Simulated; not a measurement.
Geometry relaxation, with input and output: YbAuSi (part 1 of 2)

The run: geometry relaxation of YbAuSi (Imm2, 6 atoms in the cell). Method and program: DFT PBEsol, scalar-relativistic, plane waves, PAW, no spin polarisation.

The structure derives from an entry of the Crystallography Open Database.

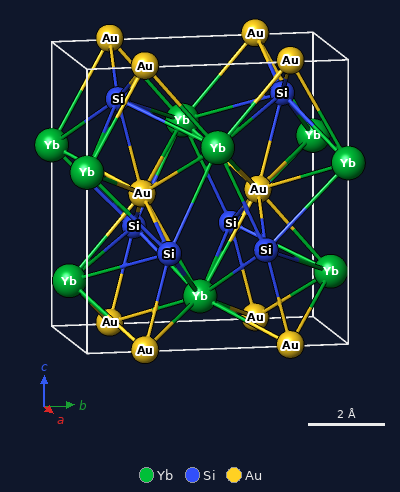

The starting structure (ball-and-stick view of the cell 2 times as large as that of the calculation, set on its symmetry axes, seen slightly off an axis). An atom can appear more than once, as a periodic image.

### Input file
```yaml
crystal:
  lattice:
    - [-2.20580419, 3.52316644, 3.79857843]
    - [2.20580419, -3.52316644, 3.79857843]
    - [2.20580419, 3.52316644, -3.79857843]
  atoms:
    - { symbol: Yb, position: [0.6371, 0.6371, 0.0] }
    - { symbol: Yb, position: [0.2077, 0.7077, 0.5] }
    - { symbol: Si, position: [0.656, 0.341, 0.315] }
    - { symbol: Si, position: [0.026, 0.341, 0.685] }
    - { symbol: Au, position: [0.2275, 0.0057, 0.2218] }
    - { symbol: Au, position: [0.7839, 0.0057, 0.7782] }
basis:
  ecutwfc: 420
kpoints:
  mp_grid: { grid: [8, 8, 8] }
hamiltonian:
  xc: pbesol
scf:
  occupations: { method: gaussian, width: 0.05 }
output:
  forces: true
  stress: true
  eigenvalues: true
relax:
  adjacent_minimum: "off"
  f_tol: 0.005
  max_steps: 80
  cell: { stress_tol: 0.05 }
```

Hardware: 8 threads of Intel Xeon (Granite Rapids), 32 GiB of memory available, shared host.

Launched with:
```bash
dft run input.yaml --threads 8 --pin off --max-ram 14336MiB --backend cpu --events-out ev --progress --plain --runs-dir out
```

### Output
```
Engine: dft, x86_64-unknown-linux-gnu
Pseudopotentials: kind: paw
Pseudopotential: Yb, paw, valence charge 24, recommended cutoff 420 eV (normal), Yb.paw
Pseudopotential: Si, paw, valence charge 4, recommended cutoff 420 eV (normal), Si.paw
Pseudopotential: Au, paw, valence charge 19, recommended cutoff 420 eV (normal), Au.paw
Functional definition: PBEsol
  exchange = pbesol_x
  correlation = pbesol_c
Crystal: 6 atoms, lattice volume = 118.081 Å³
Basis set: ecut = 420 eV, 2325 PW (Γ), exchange–correlation on 80×80×80 points (8 copies of the dense FFT grid, shifted against one another)
Bands: 57, of which v1, the nominal top of the filled ones, is band 47 counted from 1 (46 counted from 0)
Symmetry: 4 space group operations
Space group: Imm2 (ITA 44), of the structure as read, at distance tolerance 4.9e-5 Å
k-points: 95 of 512 (time reversal used)
Non-local potential: Yb, projectors of the file, l = 0: 3, l = 1: 2, l = 2: 2, l = 3: 3
Non-local potential: Si, projectors of the file, l = 0: 2, l = 1: 2, l = 2: 2
Non-local potential: Au, projectors of the file, l = 0: 3, l = 1: 2, l = 2: 2, l = 3: 1
PAW form: soft (Blöchl's): semilocal exchange-correlation on the pseudo side does not see the compensation charge
PAW frozen core: Yb, regenerated for the run's functional, and the local potential with it (the file was generated under x = pbe(κ = 0.804, μ = 0.2195149727645171), c = pbe(β = 0.06672455060314922))
PAW frozen core: Si, regenerated for the run's functional, and the local potential with it (the file was generated under x = pbe(κ = 0.804, μ = 0.2195149727645171), c = pbe(β = 0.06672455060314922))
PAW frozen core: Au, regenerated for the run's functional, and the local potential with it (the file was generated under x = pbe(κ = 0.804, μ = 0.2195149727645171), c = pbe(β = 0.06672455060314922))
PAW one-centre angular grid: Yb, 590 points (default); XC on 64 Gauss nodes
PAW one-centre angular grid: Si, 110 points (default); XC on 64 Gauss nodes
PAW one-centre angular grid: Au, 590 points (default); XC on 64 Gauss nodes
Initial density: superposition of atomic densities (neutral atoms: chi_scale 0, normalization atom), corrected by the library's trained network
Initial wavefunctions: pseudopotential atomic-orbital guess
Functional: x = pbesol(κ = 0.804, μ = 0.12345679012345678), c = pbesol(β = 0.046)
SCF iter   1: F=—  HF=-54614.964641 eV  |F-HF|=—  |Δ(HF+E_count)|=         —  Δρ=9.84e-3  dr2=1.38e-1  ethr=1.77e-3  ⟨swp⟩=6.6  Hψ=24322  notcnv=0  defer=86
preconditioner: auto → Kerker (q_TF=auto, 2.627 Å⁻¹)  [metal: Δε(μ)=0.005 eV  Ē_g=9.388 eV  σ=0.050 eV  W_gap=0.05  n_scr=36 (ndim 8)  ℏωp=29.4 eV  f_vac=0.000  D(μ)=3.08/eV (n_scr^D=16)]
SCF iter   2: F=—  HF=-54614.953174 eV  |F-HF|=—  |Δ(HF+E_count)|=   1.15e-2  Δρ=4.72e-3  dr2=3.97e-2  ethr=1.47e-4  ⟨swp⟩=2.6  Hψ=10463  notcnv=0  defer=248
SCF iter   3: F=—  HF=-54614.947379 eV  |F-HF|=—  |Δ(HF+E_count)|=   5.80e-3  Δρ=7.52e-4  dr2=2.04e-3  ethr=4.22e-5  ⟨swp⟩=2.0  Hψ=6502  notcnv=0  defer=248
SCF iter   4: F=—  HF=-54614.947437 eV  |F-HF|=—  |Δ(HF+E_count)|=   5.81e-5  Δρ=3.00e-4  dr2=8.50e-5  ethr=2.17e-6  ⟨swp⟩=2.0  Hψ=8202  notcnv=0  defer=248
SCF iter   5: F=—  HF=-54614.947372 eV  |F-HF|=—  |Δ(HF+E_count)|=   6.47e-5  Δρ=2.43e-4  dr2=7.95e-5  ethr=9.05e-8  ⟨swp⟩=2.3  Hψ=10104  notcnv=0  defer=248
SCF iter   6: F=—  HF=-54614.947356 eV  |F-HF|=—  |Δ(HF+E_count)|=   1.59e-5  Δρ=5.85e-5  dr2=9.51e-6  ethr=8.45e-8  ⟨swp⟩=2.0  Hψ=8611  notcnv=0  defer=250
SCF iter   7: F=—  HF=-54614.947350 eV  |F-HF|=—  |Δ(HF+E_count)|=   6.46e-6  Δρ=2.90e-5  dr2=9.26e-7  ethr=1.01e-8  ⟨swp⟩=2.0  Hψ=9079  notcnv=0  defer=250
SCF iter   8: F=—  HF=-54614.947349 eV  |F-HF|=—  |Δ(HF+E_count)|=   2.76e-7  Δρ=1.21e-5  dr2=1.87e-7  ethr=9.86e-10  ⟨swp⟩=2.0  Hψ=9308  notcnv=0  defer=250
SCF iter   9: F=-54614.947349 eV  HF=-54614.947349 eV  |F-HF|=1.50e-8  |Δ(HF+E_count)|=   4.34e-8  Δρ=3.63e-6  dr2=2.44e-8  ethr=1.06e-10  ⟨swp⟩=12.9  Hψ=31508  notcnv=0
SCF 1 converged in 9 iterations: F = -54614.947349 eV  dr2 = 2.44e-8
  greatest PAW one-centre occupation: 1.001 electrons in one spin orbital (limit 2), on the Au atom at site 5 (counted from 0), in its partial waves of l = 0
relax step   1: F+E_penalty+E_count = -54614.94734941 eV  Δ(F+E_penalty+E_count) = +0.000e0 eV  max|allowed force component| = 1.837e-1 eV/Å  Δτ_max = 0.0000 Å  P = -3.293 GPa  Ω = 118.081 Å³  (9 SCF iters, dr2 threshold 1.00e-7 eV, accepted)
Crystal: 6 atoms, lattice volume = 111.136 Å³
Basis set: ecut = 420 eV, 2177 PW (Γ), exchange–correlation on 80×80×80 points (8 copies of the dense FFT grid, shifted against one another)
Initial density: handed on by an earlier stage of this run
Initial wavefunctions: those handed on with the density
iter 1 solved again at ethr=2.81e-4 eV; its pass at ethr=3.10e-3 eV (dr2=2.64e-1 eV) is discarded
SCF iter   1: F=—  HF=-54615.047118 eV  |F-HF|=—  |Δ(HF+E_count)|=         —  Δρ=1.28e-2  dr2=2.67e-1  ethr=2.81e-4  ⟨swp⟩=2.9  Hψ=32592  notcnv=0
preconditioner: auto → Kerker (q_TF=auto, 2.653 Å⁻¹)  [metal: Δε(μ)=0.021 eV  Ē_g=9.502 eV  σ=0.050 eV  W_gap=0.23  n_scr=36 (ndim 8)  ℏωp=30.3 eV  f_vac=0.000  D(μ)=3.47/eV (n_scr^D=16)]
SCF iter   2: F=—  HF=-54614.997739 eV  |F-HF|=—  |Δ(HF+E_count)|=   4.94e-2  Δρ=6.89e-3  dr2=9.85e-2  ethr=2.81e-4  ⟨swp⟩=3.0  Hψ=6741  notcnv=0
SCF iter   3: F=—  HF=-54614.984586 eV  |F-HF|=—  |Δ(HF+E_count)|=   1.32e-2  Δρ=2.87e-3  dr2=7.20e-3  ethr=1.05e-4  ⟨swp⟩=3.9  Hψ=10392  notcnv=0
SCF iter   4: F=—  HF=-54614.982985 eV  |F-HF|=—  |Δ(HF+E_count)|=   1.60e-3  Δρ=9.59e-4  dr2=2.06e-3  ethr=7.66e-6  ⟨swp⟩=2.8  Hψ=10251  notcnv=0  defer=4
SCF iter   5: F=—  HF=-54614.982553 eV  |F-HF|=—  |Δ(HF+E_count)|=   4.32e-4  Δρ=4.03e-4  dr2=4.02e-4  ethr=2.20e-6  ⟨swp⟩=2.4  Hψ=8870  notcnv=0  defer=4
SCF iter   6: F=—  HF=-54614.982465 eV  |F-HF|=—  |Δ(HF+E_count)|=   8.75e-5  Δρ=1.17e-4  dr2=2.20e-5  ethr=4.28e-7  ⟨swp⟩=2.0  Hψ=7906  notcnv=0  defer=4
SCF iter   7: F=—  HF=-54614.982458 eV  |F-HF|=—  |Δ(HF+E_count)|=   7.69e-6  Δρ=3.41e-5  dr2=1.84e-6  ethr=2.34e-8  ⟨swp⟩=2.2  Hψ=9545  notcnv=0  defer=4
SCF iter   8: F=—  HF=-54614.982458 eV  |F-HF|=—  |Δ(HF+E_count)|=   1.73e-7  Δρ=2.36e-5  dr2=6.87e-7  ethr=6.38e-10  ⟨swp⟩=12.2  Hψ=37854  notcnv=0
SCF iter   9: F=-54614.982457 eV  HF=-54614.982457 eV  |F-HF|=5.36e-8  |Δ(HF+E_count)|=   1.12e-7  Δρ=5.27e-6  dr2=5.94e-8  ethr=6.38e-10  ⟨swp⟩=7.6  Hψ=27270  notcnv=0
SCF 2 converged in 9 iterations: F = -54614.982457 eV  dr2 = 5.94e-8
  greatest PAW one-centre occupation: 1.001 electrons in one spin orbital (limit 2), on the Au atom at site 4 (counted from 0), in its partial waves of l = 0
relax step   2: F+E_penalty+E_count = -54614.98245736 eV  Δ(F+E_penalty+E_count) = -3.511e-2 eV  max|allowed force component| = 4.400e-2 eV/Å  Δτ_max = 0.0252 Å  P = +2.464 GPa  Ω = 111.136 Å³  energy of the carried Pulay correction = +2.003e-3 eV  (9 SCF iters, dr2 threshold 6.00e-7 eV, accepted)
Crystal: 6 atoms, lattice volume = 113.945 Å³
Basis set: ecut = 420 eV, 2237 PW (Γ), exchange–correlation on 80×80×80 points (8 copies of the dense FFT grid, shifted against one another)
iter 1 solved again at ethr=4.25e-5 eV; its pass at ethr=3.10e-3 eV (dr2=4.00e-2 eV) is discarded
SCF iter   1: F=—  HF=-54615.011916 eV  |F-HF|=—  |Δ(HF+E_count)|=         —  Δρ=5.01e-3  dr2=4.18e-2  ethr=4.25e-5  ⟨swp⟩=2.9  Hψ=30556  notcnv=0
preconditioner: auto → Kerker (q_TF=auto, 2.642 Å⁻¹)  [metal: Δε(μ)=0.030 eV  Ē_g=9.531 eV  σ=0.050 eV  W_gap=0.31  n_scr=36 (ndim 8)  ℏωp=29.9 eV  f_vac=0.000  D(μ)=3.36/eV (n_scr^D=16)]
SCF iter   2: F=—  HF=-54615.003939 eV  |F-HF|=—  |Δ(HF+E_count)|=   7.98e-3  Δρ=2.63e-3  dr2=1.50e-2  ethr=4.25e-5  ⟨swp⟩=1.3  Hψ=5470  notcnv=0
SCF iter   3: F=—  HF=-54615.001592 eV  |F-HF|=—  |Δ(HF+E_count)|=   2.35e-3  Δρ=1.03e-3  dr2=9.27e-4  ethr=1.59e-5  ⟨swp⟩=2.0  Hψ=8103  notcnv=0
SCF iter   4: F=—  HF=-54615.001387 eV  |F-HF|=—  |Δ(HF+E_count)|=   2.05e-4  Δρ=2.95e-4  dr2=2.46e-4  ethr=9.87e-7  ⟨swp⟩=2.7  Hψ=9049  notcnv=0
SCF iter   5: F=—  HF=-54615.001335 eV  |F-HF|=—  |Δ(HF+E_count)|=   5.25e-5  Δρ=1.25e-4  dr2=4.74e-5  ethr=2.62e-7  ⟨swp⟩=2.3  Hψ=9291  notcnv=0
SCF iter   6: F=—  HF=-54615.001325 eV  |F-HF|=—  |Δ(HF+E_count)|=   9.58e-6  Δρ=4.71e-5  dr2=4.16e-6  ethr=5.04e-8  ⟨swp⟩=2.3  Hψ=8061  notcnv=0
SCF iter   7: F=-54615.001324 eV  HF=-54615.001324 eV  |F-HF|=3.57e-7  |Δ(HF+E_count)|=   1.06e-6  Δρ=1.70e-5  dr2=4.26e-7  ethr=6.38e-10  ⟨swp⟩=7.8  Hψ=37169  notcnv=0
SCF 3 converged in 7 iterations: F = -54615.001324 eV  dr2 = 4.26e-7
relax step   3: F+E_penalty+E_count = -54615.00132359 eV  Δ(F+E_penalty+E_count) = -1.887e-2 eV  max|allowed force component| = 5.409e-2 eV/Å  Δτ_max = 0.0084 Å  P = -0.103 GPa  Ω = 113.945 Å³  energy of the carried Pulay correction = +1.178e-3 eV  (7 SCF iters, dr2 threshold 6.00e-7 eV, accepted)
Crystal: 6 atoms, lattice volume = 113.809 Å³
Basis set: ecut = 420 eV, 2229 PW (Γ), exchange–correlation on 80×80×80 points (8 copies of the dense FFT grid, shifted against one another)
iter 1 solved again at ethr=9.35e-7 eV; its pass at ethr=3.10e-3 eV (dr2=8.79e-4 eV) is discarded
SCF iter   1: F=—  HF=-54615.002139 eV  |F-HF|=—  |Δ(HF+E_count)|=         —  Δρ=8.72e-4  dr2=8.62e-4  ethr=9.35e-7  ⟨swp⟩=2.1  Hψ=21136  notcnv=0
preconditioner: auto → Kerker (q_TF=auto, 2.643 Å⁻¹)  [metal: Δε(μ)=0.003 eV  Ē_g=9.496 eV  σ=0.050 eV  W_gap=0.03  n_scr=36 (ndim 8)  ℏωp=29.9 eV  f_vac=0.000  D(μ)=3.38/eV (n_scr^D=16)]
SCF iter   2: F=—  HF=-54615.001994 eV  |F-HF|=—  |Δ(HF+E_count)|=   1.45e-4  Δρ=4.86e-4  dr2=2.93e-4  ethr=9.17e-7  ⟨swp⟩=1.2  Hψ=5433  notcnv=0
SCF iter   3: F=—  HF=-54615.001935 eV  |F-HF|=—  |Δ(HF+E_count)|=   5.85e-5  Δρ=8.66e-5  dr2=1.21e-5  ethr=3.11e-7  ⟨swp⟩=2.0  Hψ=8175  notcnv=0
SCF iter   4: F=—  HF=-54615.001931 eV  |F-HF|=—  |Δ(HF+E_count)|=   3.89e-6  Δρ=3.29e-5  dr2=2.39e-6  ethr=1.29e-8  ⟨swp⟩=2.1  Hψ=9191  notcnv=0
SCF iter   5: F=—  HF=-54615.001931 eV  |F-HF|=—  |Δ(HF+E_count)|=   5.94e-7  Δρ=1.26e-5  dr2=2.79e-7  ethr=2.54e-9  ⟨swp⟩=2.0  Hψ=8265  notcnv=0
SCF iter   6: F=-54615.001931 eV  HF=-54615.001931 eV  |F-HF|=6.49e-8  |Δ(HF+E_count)|=   3.36e-8  Δρ=6.02e-6  dr2=3.41e-8  ethr=1.95e-10  ⟨swp⟩=8.9  Hψ=32491  notcnv=0
SCF 4 converged in 6 iterations: F = -54615.001931 eV  dr2 = 3.41e-8
relax step   4: F+E_penalty+E_count = -54615.00193056 eV  Δ(F+E_penalty+E_count) = -6.070e-4 eV  max|allowed force component| = 2.113e-2 eV/Å  Δτ_max = 0.0070 Å  P = -0.006 GPa  Ω = 113.809 Å³  energy of the carried Pulay correction = +1.218e-3 eV  (6 SCF iters, dr2 threshold 1.83e-7 eV, accepted)
Crystal: 6 atoms, lattice volume = 113.798 Å³
iter 1 solved again at ethr=5.02e-8 eV; its pass at ethr=3.10e-3 eV (dr2=4.72e-5 eV) is discarded
SCF iter   1: F=—  HF=-54615.002016 eV  |F-HF|=—  |Δ(HF+E_count)|=         —  Δρ=2.02e-4  dr2=4.27e-5  ethr=5.02e-8  ⟨swp⟩=3.0  Hψ=27381  notcnv=0
preconditioner: auto → Kerker (q_TF=auto, 2.643 Å⁻¹)  [metal: Δε(μ)=0.025 eV  Ē_g=9.499 eV  σ=0.050 eV  W_gap=0.27  n_scr=36 (ndim 8)  ℏωp=29.9 eV  f_vac=0.000  D(μ)=3.38/eV (n_scr^D=16)]
SCF iter   2: F=—  HF=-54615.002012 eV  |F-HF|=—  |Δ(HF+E_count)|=   4.19e-6  Δρ=1.11e-4  dr2=1.50e-5  ethr=4.54e-8  ⟨swp⟩=1.0  Hψ=5462  notcnv=0
SCF iter   3: F=—  HF=-54615.002006 eV  |F-HF|=—  |Δ(HF+E_count)|=   5.64e-6  Δρ=3.98e-5  dr2=1.54e-6  ethr=1.59e-8  ⟨swp⟩=2.0  Hψ=8976  notcnv=0
SCF iter   4: F=—  HF=-54615.002006 eV  |F-HF|=—  |Δ(HF+E_count)|=   2.40e-7  Δρ=2.34e-5  dr2=7.64e-7  ethr=1.64e-9  ⟨swp⟩=2.1  Hψ=9869  notcnv=0
SCF iter   5: F=—  HF=-54615.002006 eV  |F-HF|=—  |Δ(HF+E_count)|=   1.46e-7  Δρ=6.28e-6  dr2=8.12e-8  ethr=8.13e-10  ⟨swp⟩=2.5  Hψ=9154  notcnv=0
SCF iter   6: F=-54615.002006 eV  HF=-54615.002006 eV  |F-HF|=4.22e-9  |Δ(HF+E_count)|=   1.85e-8  Δρ=1.93e-6  dr2=3.88e-9  ethr=2.97e-11  ⟨swp⟩=8.3  Hψ=32818  notcnv=0
SCF 5 converged in 6 iterations: F = -54615.002006 eV  dr2 = 3.88e-9
relax step   5: F+E_penalty+E_count = -54615.00200595 eV  Δ(F+E_penalty+E_count) = -7.539e-5 eV  max|allowed force component| = 1.793e-3 eV/Å  Δτ_max = 0.0021 Å  P = -0.004 GPa  Ω = 113.798 Å³  energy of the carried Pulay correction = +1.221e-3 eV  (6 SCF iters, dr2 threshold 2.79e-8 eV, accepted)
Initial wavefunctions: pseudopotential atomic-orbital guess (no wavefunctions were taken with the density)
iter 1 solved again at ethr=1.29e-8 eV; its pass at ethr=3.10e-3 eV (dr2=1.21e-5 eV) is discarded
SCF iter   1: F=—  HF=-54615.000854 eV  |F-HF|=—  |Δ(HF+E_count)|=         —  Δρ=5.37e-5  dr2=5.51e-7  ethr=1.29e-8  ⟨swp⟩=5.0  Hψ=46335  notcnv=0
preconditioner: auto → Kerker (q_TF=auto, 2.643 Å⁻¹)  [metal: Δε(μ)=0.025 eV  Ē_g=9.500 eV  σ=0.050 eV  W_gap=0.27  n_scr=36 (ndim 8)  ℏωp=29.9 eV  f_vac=0.000  D(μ)=3.38/eV (n_scr^D=16)]
SCF iter   2: F=—  HF=-54615.000857 eV  |F-HF|=—  |Δ(HF+E_count)|=   2.47e-6  Δρ=3.26e-5  dr2=4.48e-7  ethr=5.86e-10  ⟨swp⟩=2.1  Hψ=9881  notcnv=0
SCF iter   3: F=—  HF=-54615.000856 eV  |F-HF|=—  |Δ(HF+E_count)|=   1.55e-7  Δρ=5.54e-6  dr2=4.20e-8  ethr=4.77e-10  ⟨swp⟩=2.1  Hψ=8980  notcnv=0
SCF iter   4: F=—  HF=-54615.000856 eV  |F-HF|=—  |Δ(HF+E_count)|=   3.11e-8  Δρ=1.73e-6  dr2=2.30e-9  ethr=4.47e-11  ⟨swp⟩=2.1  Hψ=9793  notcnv=0
SCF iter   5: F=—  HF=-54615.000856 eV  |F-HF|=—  |Δ(HF+E_count)|=  8.00e-10  Δρ=5.36e-7  dr2=2.39e-10  ethr=2.44e-12  ⟨swp⟩=2.0  Hψ=9534  notcnv=0
SCF iter   6: F=-54615.000856 eV  HF=-54615.000856 eV  |F-HF|=5.09e-11  |Δ(HF+E_count)|=  5.09e-11  Δρ=1.68e-7  dr2=4.76e-11  ethr=1.00e-12  ⟨swp⟩=7.0  Hψ=26655  notcnv=0
SCF 6 converged in 6 iterations: F = -54615.000856 eV  dr2 = 4.76e-11
relax step   6: F+E_penalty+E_count = -54615.00085639 eV  Δ(F+E_penalty+E_count) = +1.150e-3 eV  max|allowed force component| = 1.832e-3 eV/Å  Δτ_max = 0.0000 Å  P = -0.009 GPa  Ω = 113.798 Å³  stress off target by 2.30e-2 GPa  SCF on the basis re-selected at this cell (its energy is not comparable with the rows above)  (6 SCF iters)
```

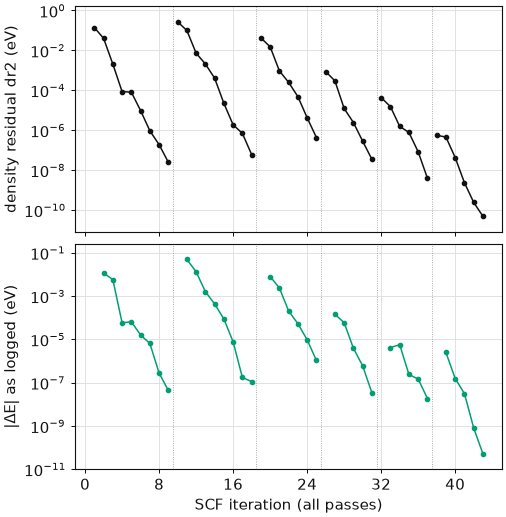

Convergence of the self-consistent field: density residual dr2 and size of the energy change against the SCF iteration. The dotted lines part the SCF passes of the relaxation: geometry steps, rejected trials and re-solves on a re-selected basis. The 6 passes take 6 to 9 iterations each, 43 in all.

Cost: the PBEsol cell relaxation behind this (6 atoms in its input) took 36 s of wall time on 8 threads of Intel Xeon 6975P-C (Granite Rapids). The machine was shared, so the time is rough. The program was a development build.
